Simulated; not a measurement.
# Single-point calculation of HfO2

- system: HfO2 (P4₂/nmc, 6 atoms in the cell)
- method: DFT, PBE, plane waves, PAW, spin-polarised

The structure derives from a Materials Project entry.

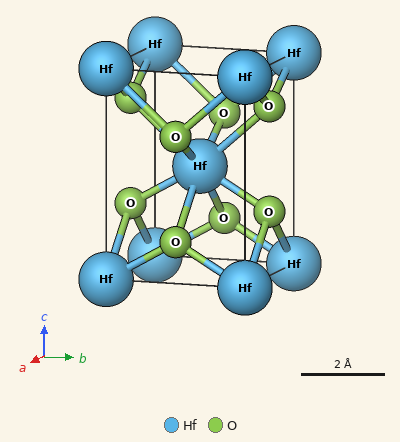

**Figure 1.** The structure as given in the input (ball-and-stick view of the cell of the calculation, seen slightly off an axis).

Input
```yaml
crystal:
  lattice:
    - [3.5767399258, 0.0, 0.0]
    - [0.0, 3.5767399258, 0.0]
    - [0.0, 0.0, 5.2012605493]
  atoms:
    - { symbol: Hf, position: [0.5, 0.5, 0.5], spin: 0.2 }
    - { symbol: Hf, position: [0.0, 0.0, 0.0], spin: 0.2 }
    - { symbol: O, position: [0.0, 0.5, 0.6963735803], spin: 0.2 }
    - { symbol: O, position: [0.5, 0.0, 0.8036264197], spin: 0.2 }
    - { symbol: O, position: [0.5, 0.0, 0.3036264197], spin: 0.2 }
    - { symbol: O, position: [0.0, 0.5, 0.1963735803], spin: 0.2 }
kpoints:
  mp_grid: { grid: [6, 6, 6] }
hamiltonian:
  xc: pbe
scf:
  occupations: { method: gaussian, width: 0.02 }
  eigensolver: { kind: davidson }
output:
  forces: true
  eigenvalues: true
  stress: true
magnetization:
  spin_polarized: true
```

Launched with:
```bash
dft run input.yaml --threads 1 --pin off --max-ram 3072MiB --backend cpu --events-out ev --progress --plain --runs-dir out
```

Output
```
Engine: dft, aarch64-unknown-linux-gnu
Pseudopotentials: kind: paw
Pseudopotential: Hf, paw, valence charge 26, recommended cutoff 420 eV (normal), Hf.paw
Pseudopotential: O, paw, valence charge 6, recommended cutoff 420 eV (normal), O.paw
Functional definition: PBE
  parameter kappa = 0.804
  parameter beta = 0.06672455060314922
  exchange = pbe_x(kappa = kappa, mu = beta*pi^2/3)
  correlation = pbe_c(beta = beta)
Crystal: 6 atoms, lattice volume = 66.540 Å³
Basis set: ecut = 420 eV, 1277 PW (Γ), exchange–correlation on 48×48×72 points (8 copies of the dense FFT grid, shifted against one another)
Bands: 47, of which v1, the nominal top of the filled ones, is band 38 counted from 1 (37 counted from 0)
Symmetry: 16 space group operations
Space group: P42/nmc (ITA 137), of the structure as read, at distance tolerance 4.1e-5 Å
Magnetic group: BNS 137.507 (UNI 1167), of the structure as read, at distance tolerance 4.1e-5 Å
k-points: 40 of 216
Non-local potential: Hf, projectors of the file, l = 0: 3, l = 1: 2, l = 2: 2, l = 3: 3
Non-local potential: O, projectors of the file, l = 0: 2, l = 1: 2, l = 2: 1
PAW form: soft (Blöchl's): semilocal exchange-correlation on the pseudo side does not see the compensation charge
PAW one-centre angular grid: Hf, 590 points (default); XC on 64 Gauss nodes
PAW one-centre angular grid: O, 110 points (default); XC on 64 Gauss nodes
Initial density: superposition of atomic densities (chi_scale 0.1, normalization cell, long waves kept (reshape's long-wave potential 0.00 eV rms))
Starting moments: Σ|m| = 1.2 μB on 6 of 6 sites
Initial wavefunctions: pseudopotential atomic-orbital guess
Functional: x = pbe(κ = 0.804, μ = 0.2195149727645171), c = pbe(β = 0.06672455060314922)
iter 1 solved again at ethr=9.17e-3 eV; its pass at ethr=1.00e-1 eV (dr2=6.97e0 eV) is discarded
SCF iter   1: F=—  HF=-33716.506016 eV  |F-HF|=—  |Δ(HF+E_count)|=         —  Δρ=5.98e-2 (↑5.98e-2 ↓4.89e-2)  dr2=6.99e0  dr2_m=1.48e-1  M=0.000 μB ∫|m|=0.063 μB  β_m=0.30  ethr=9.17e-3  ⟨swp⟩=3.3  Hψ=17506  notcnv=0
Mixer restart at iter 1: flushing history
preconditioner: auto → Resta (q_TF=auto, 2.789 Å⁻¹)  ε∞=4.9  [insulator: Δε(μ)=1.867 eV  Ē_g=19.665 eV  σ=0.020 eV  W_gap=1.00  n_scr=28 (ndim 8)  ℏωp=38.6 eV  f_vac=0.001  D(μ)=0.00/eV (n_scr^D=0)  ε∞_Penn≈4.9]
spin=Collinear: Resta preconditioning applied to the charge; magnetization (m = ρ↑ − ρ↓) channel mixes plain (no charge-response kernel on spin).
SCF iter   2: F=—  HF=-33717.168609 eV  |F-HF|=—  |Δ(HF+E_count)|=   6.63e-1  Δρ=3.25e-2 (↑3.25e-2 ↓3.05e-2)  dr2=2.30e0  dr2_m=7.48e-2  M=0.000 μB ∫|m|=0.049 μB  β_m=0.45  ethr=9.17e-3  ⟨swp⟩=3.2  Hψ=7792  notcnv=0  defer=2
SCF iter   3: F=—  HF=-33720.916368 eV  |F-HF|=—  |Δ(HF+E_count)|=    3.75e0  Δρ=1.66e-2 (↑1.18e-2 ↓1.66e-2)  dr2=5.06e-1  dr2_m=1.02e-2  M=0.000 μB ∫|m|=0.024 μB  β_m=0.65  ethr=3.02e-3  ⟨swp⟩=4.7  Hψ=8945  notcnv=0  defer=3
SCF iter   4: F=—  HF=-33722.868148 eV  |F-HF|=—  |Δ(HF+E_count)|=    1.95e0  Δρ=7.04e-3 (↑6.31e-3 ↓7.04e-3)  dr2=1.22e-1  dr2_m=6.97e-4  M=0.000 μB ∫|m|=0.009 μB  β_m=0.68  ethr=6.66e-4  ⟨swp⟩=3.7  Hψ=10123  notcnv=0  defer=3
SCF iter   5: F=—  HF=-33723.003909 eV  |F-HF|=—  |Δ(HF+E_count)|=   1.36e-1  Δρ=2.95e-3 (↑2.95e-3 ↓2.93e-3)  dr2=1.94e-2  dr2_m=3.56e-5  M=0.000 μB ∫|m|=0.003 μB  β_m=0.79  ethr=1.60e-4  ⟨swp⟩=4.3  Hψ=11049  notcnv=0  defer=7
iter 6 solved again at ethr=2.49e-6 eV; its pass at ethr=2.55e-5 eV (dr2=1.89e-3 eV) is discarded
SCF iter   6: F=—  HF=-33723.004223 eV  |F-HF|=—  |Δ(HF+E_count)|=   3.14e-4  Δρ=1.09e-3 (↑9.75e-4 ↓1.09e-3)  dr2=1.94e-3  dr2_m=4.76e-6  M=0.000 μB ∫|m|=0.000 μB  β_m=0.83  ethr=2.49e-6  ⟨swp⟩=2.7  Hψ=17761  notcnv=0  defer=1
SCF iter   7: F=—  HF=-33723.008964 eV  |F-HF|=—  |Δ(HF+E_count)|=   4.74e-3  Δρ=3.71e-4 (↑3.48e-4 ↓3.71e-4)  dr2=3.79e-4  dr2_m=2.59e-7  M=0.000 μB ∫|m|=0.000 μB  β_m=0.92  ethr=2.49e-6  ⟨swp⟩=3.9  Hψ=10115  notcnv=0  defer=3
SCF iter   8: F=—  HF=-33723.009549 eV  |F-HF|=—  |Δ(HF+E_count)|=   5.85e-4  Δρ=1.03e-4 (↑9.66e-5 ↓1.03e-4)  dr2=2.69e-5  dr2_m=1.21e-8  M=0.000 μB ∫|m|=0.000 μB  β_m=0.96  ethr=4.99e-7  ⟨swp⟩=4.1  Hψ=9357  notcnv=0  defer=2
SCF iter   9: F=—  HF=-33723.009543 eV  |F-HF|=—  |Δ(HF+E_count)|=   6.05e-6  Δρ=2.79e-5 (↑2.79e-5 ↓2.77e-5)  dr2=1.68e-6  dr2_m=4.08e-10  M=0.000 μB ∫|m|=0.000 μB  β_m=0.98  ethr=3.54e-8  ⟨swp⟩=4.3  Hψ=8659  notcnv=0
SCF iter  10: F=—  HF=-33723.009544 eV  |F-HF|=—  |Δ(HF+E_count)|=   1.34e-6  Δρ=6.56e-6 (↑6.56e-6 ↓6.48e-6)  dr2=1.27e-7  dr2_m=6.33e-11  M=0.000 μB ∫|m|=0.000 μB  β_m=0.99  ethr=2.21e-9  ⟨swp⟩=4.0  Hψ=8766  notcnv=0
SCF iter  11: F=—  HF=-33723.009544 eV  |F-HF|=—  |Δ(HF+E_count)|=   2.83e-8  Δρ=9.54e-7 (↑9.54e-7 ↓9.40e-7)  dr2=9.81e-10  dr2_m=2.78e-13  M=0.000 μB ∫|m|=0.000 μB  β_m=0.99  ethr=1.67e-10  ⟨swp⟩=4.1  Hψ=10292  notcnv=0
SCF iter  12: F=-33723.009544 eV  HF=-33723.009544 eV  |F-HF|=8.15e-10  |Δ(HF+E_count)|=   1.41e-9  Δρ=6.07e-7 (↑6.07e-7 ↓5.99e-7)  dr2=1.02e-9  dr2_m=2.52e-14  M=0.000 μB ∫|m|=0.000 μB  ethr=1.40e-12 (applied; sched 1.29e-12)  ⟨swp⟩=4.1  Hψ=10612  notcnv=0
SCF 1 converged in 12 iterations: F = -33723.009544 eV  dr2 = 1.02e-9
  greatest PAW one-centre occupation: 0.999 electrons in one spin orbital (limit 2), on the Hf atom at site 1 (counted from 0), in its partial waves of l = 0
```

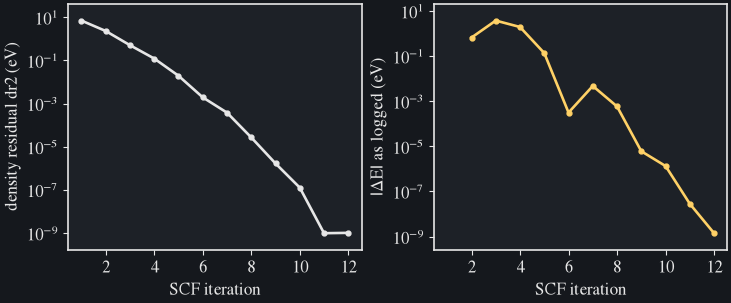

**Figure 2.** Convergence of the self-consistent field: density residual dr2 and size of the energy change against the SCF iteration. The residual falls almost steadily, with no more than small rises.

```
WARN: the starting moments were not kept: the SCF closed with an absolute magnetisation of 1.1e-7 μB, where they sum to 1.2 μB in size (6 sites). That is at most 0.1 of that sum. Measured as dr2_m measures the in/out step, that magnetisation stands 1.6e-15 eV from none, at or under the dr2_threshold of 1.0e-7 eV: it is no larger than a step whose dr2_m would equal this threshold. The system may hold no moment; this SCF shows only that its start led to no more than that. To try another start: raise the starting moments (crystal.atoms[].spin, magnetization.per_species, magnetization.initial_magnetization, or on a non-collinear deck that types none of these the spinor_matrix: blocks that start its atoms; where the total moment is fixed, keep their sum and leave initial_magnetization as it is; typed ones take the place of any that the run laid by itself, positive ones on a crystal's lanthanoids without a Hubbard term where scf.initial_density.shell_occupations: [] is typed) or, if the notice of its spin-set hold's release reads "site moments contracting" or "site moments show no strong build", lengthen the hold (scf.mixing.spin_hold: { on: { confirm: 4 } }). Each may lead to a state that holds a moment. A second SCF, from the converged charge density, with the starting moments and any scf.initial_density.shell_occupations laid on it anew, would have followed, and was not run: the deck does not ask for one (magnetization.retry_lost_moments is false, the default). To let it run, set magnetization.retry_lost_moments: true and run the deck again, where that key's refused combinations let it; where memory then withholds it, that run's warning says so.
SCF converged after 12 iterations
Magnetization: 0.0000 μB (38.0000 up, 38.0000 down)
Absolute magnetization: 0.0000 μB (∫|ρ↑−ρ↓|, with the PAW one-centre terms)
Spin contamination: 0.0000 ħ² per cell (⟨S²⟩ above its minimum at these occupations)
Per-site moments (μB) at R_I (Å): [(7.559566483949654e-9, 0.8495402173804077), (7.559566233670905e-9, 0.8495402173804077), (-1.1960124890886411e-8, 0.8495402173804077), (-1.1960124860231048e-8, 0.8495402173804077), (-1.1960124951008553e-8, 0.8495402173804079), (-1.1960124976777605e-8, 0.8495402173804079)]
Free energy (F): -33723.009544 eV
Harris-Foulkes:  -33723.009544 eV  (|F-HF|=8.15e-10)
Internal energy: -33723.009544 eV  (E = F + TS)
E sigma→0 (E₀):  -33723.009544 eV
Fermi energy:    17.251577 eV
--- Per-component energies (eV) ---
  E_band       = 73.851882
  E_kinetic    = 1546.326396
  E_local      = -11678.212904  (includes V_loc(G=0)·N_el)
  E_nonlocal   = -2293.730233
  E_hartree    = 5351.377123
  E_xc         = -896.275218
  E_vxc        = -910.582345  (∫ρ·V_xc dr)
  E_paw        = -14486.869083  (= ΣΔE_a)
  E_vpaw       = 2707.285586  (= ΣTr[D̂ρ^β])
  E_aug_tail   = 0.010082  (compensation charges beyond the density's cutoff)
  E_ewald      = -11265.635707
  E_smearing   = -0.000000  (= −TS)
  E_closure    = 0.000000  (closes the sum)
  Σ components = -33723.009544   (vs F -33723.009544, Δ=0.00e0)
--- Forces (eV/Å), atoms counted from 1 ---
  atom   1  Hf    -0.00000000     0.00000000    -0.00000000
  atom   2  Hf     0.00000000     0.00000000     0.00000000
  atom   3  O     -0.00000000     0.00000000     0.07395991
  atom   4  O      0.00000000     0.00000000    -0.07395991
  atom   5  O     -0.00000000     0.00000000    -0.07395991
  atom   6  O      0.00000000     0.00000000     0.07395991
  max |Σ_I F_I| component: 2.78e-17 eV/Å
--- Stress (GPa, compression-positive) ---
        5.983188       0.000000      -0.000000
        0.000000       5.983188       0.000000
       -0.000000       0.000000       5.669677
  P = ⅓ Tr σ = 5.8787 GPa (58.787 kbar)
--- Band table (eV; the first three rows and the last of 80) ---
  k-point 0 ↑: bands = ["-45.3245", "-45.3088", "-14.3720", "-14.0121", "-14.0121", "-13.9601", "-13.9059", "-13.9059", "-3.1257", "-1.5466", "-1.2328", "-0.7492", "4.7997", "4.7997", "4.8048", "4.8120", "4.8120", "4.8317", "4.8345", "4.8414", "4.8414", "4.8561", "4.8589", "4.8589", "4.8655", "5.0214", "9.6374", "10.1891", "10.3949", "10.3949", "12.2904", "12.2904", "13.5765", "13.5765", "14.2002", "14.7639", "14.8224", "14.8224", "19.6132", "19.6306", "20.8345", "21.0438", "21.3427", "22.4078", "23.8962", "23.8962", "25.6397"]
  k-point 1 ↑: bands = ["-45.3235", "-45.3099", "-14.3466", "-14.0051", "-14.0051", "-13.9901", "-13.9131", "-13.9131", "-3.0148", "-1.4951", "-1.3905", "-0.7953", "4.8006", "4.8006", "4.8047", "4.8129", "4.8129", "4.8333", "4.8406", "4.8406", "4.8443", "4.8545", "4.8560", "4.8575", "4.8575", "5.0031", "9.8825", "10.4528", "10.4671", "10.4671", "12.0285", "12.0285", "13.7734", "13.7897", "13.7897", "14.3442", "14.8392", "14.8392", "19.7100", "19.7601", "20.8366", "20.9288", "21.6908", "22.8305", "23.9377", "23.9377", "25.4433"]
  k-point 2 ↑: bands = ["-45.3206", "-45.3128", "-14.2756", "-14.0701", "-13.9859", "-13.9859", "-13.9326", "-13.9326", "-2.7049", "-1.7804", "-1.3513", "-0.9404", "4.8030", "4.8030", "4.8081", "4.8146", "4.8146", "4.8361", "4.8377", "4.8392", "4.8392", "4.8499", "4.8544", "4.8544", "4.8705", "4.9591", "10.5740", "10.6756", "10.6756", "11.1782", "11.5532", "11.5532", "12.7572", "13.3593", "14.1039", "14.1039", "14.8730", "14.8730", "19.9356", "20.1410", "20.6337", "20.8082", "22.4720", "23.7689", "24.0813", "24.0813", "24.8347"]
  k-point 39 ↓: bands = ["-45.3063", "-45.3063", "-14.2380", "-14.2380", "-14.2380", "-14.2380", "-14.0593", "-14.0593", "-1.1963", "-1.1963", "-1.1963", "-1.1963", "4.7924", "4.7924", "4.8044", "4.8044", "4.8156", "4.8156", "4.8156", "4.8156", "4.8205", "4.8205", "4.8676", "4.8676", "4.8676", "4.8676", "10.4453", "10.4453", "10.4911", "10.4911", "13.0183", "13.0183", "13.0183", "13.0183", "13.4629", "13.4629", "14.8594", "14.8594", "20.8325", "20.8325", "21.1785", "21.1785", "22.2271", "22.2271", "22.2271", "22.2271", "24.1182"]
```

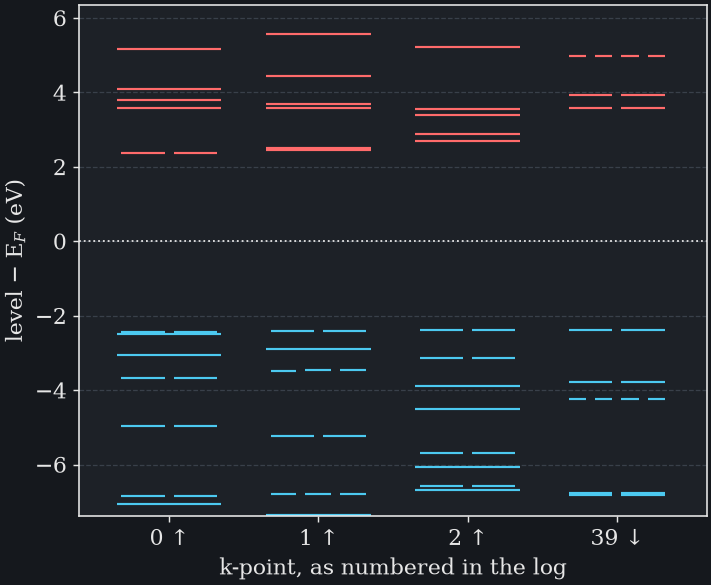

**Figure 3.** Kohn–Sham levels near the Fermi level (dotted) at the few k-points that the log prints; levels within 0.02 eV of each other stand side by side. Among these points the highest filled and lowest empty levels are 4.74 eV apart; the gap on the full mesh, 4.72 eV, has an edge at a point that isn't printed.

Key numbers

```tsv
quantity	value
outcome	converged
space group (tolerance 0.01 Å)	P4₂/nmc (137)
electrons treated	76
free energy	−33723.0095 eV
Fermi energy	17.252 eV
gap on the k-point mesh	4.72 eV
net moment of the cell	0.00 μB
integrated absolute moment	0.00 μB
pressure	5.88 GPa
largest force (length of the vector)	0.074 eV/Å
hardware	1 thread of Arm Neoverse V2, 24 GiB of memory available, shared host
wall time	31 s
peak memory	0.42 GiB
```

Remarks

Settings chosen away from the usual ones: magnetization set to {"spin_polarized": true}; hamiltonian.xc set to pbe (from r2scan); scf.eigensolver.kind set to davidson; basis.ecutwfc removed. The program warns: some starting moments were not kept. Spin–orbit coupling is left out, which matters for Hf. The cell is under a pressure of 5.9 GPa at this level, so it is not at its equilibrium volume.
